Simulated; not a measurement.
# AlN: band gap under strain

AlN (space group P6₃mc, No. 186), with a = 3.107 Å and c = 4.978 Å. The plane perpendicular to [001] was stretched or squeezed and the cell left free along [001], as in a thin film on a substrate; bands by the unnamed code with r²SCAN. The gap is that between the band edges, searched over the whole zone.

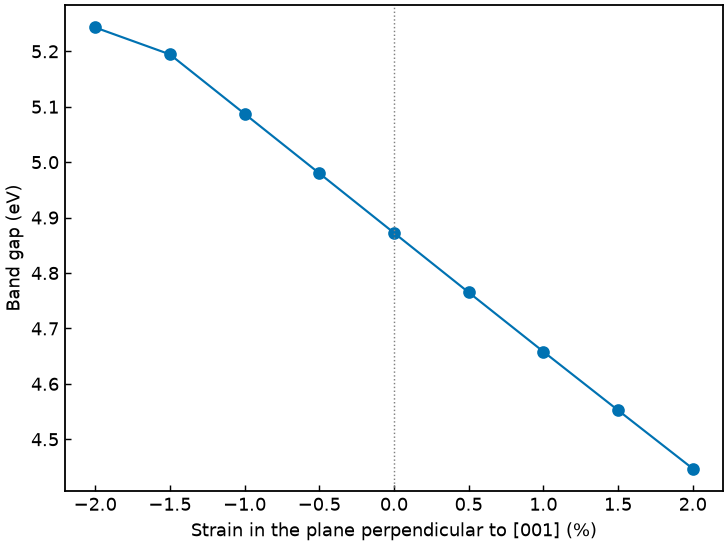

The gap is 4.87 eV without strain. At 0.5 % of compression it widens by 108 meV, at 0.5 % of stretching it narrows by 107 meV. Gaps from r²SCAN tend to fall short of measured ones.

Values given without a source come from calculations.

Measured cost of this study's runs, whether or not they are used above (unnamed code, r2SCAN, AlN, 4 atoms, k-mesh 6×6×4, cutoff 600 eV), all on 4 threads of Intel Xeon at 2.50GHz (Skylake/Cascade Lake), shared host:

| run | dense mesh | runs | wall time |
| --- | --- | --- | --- |
| SCF | – | 1 | 3 s |
| cell relaxation | – | 2 | 5.4 to 15 s each |
| relaxation of atoms | – | 21 | 6.6 to 15 s each |
| SCF, dense-mesh levels and bands, from a saved state | 18×18×8 | 9 | 11 to 13 s each |
| SCF and states at listed k-points, from a saved state | – | 11 | 3.6 to 12 s each |

Each time is that of one step. Some steps read the files of earlier runs, which need not all be listed here.
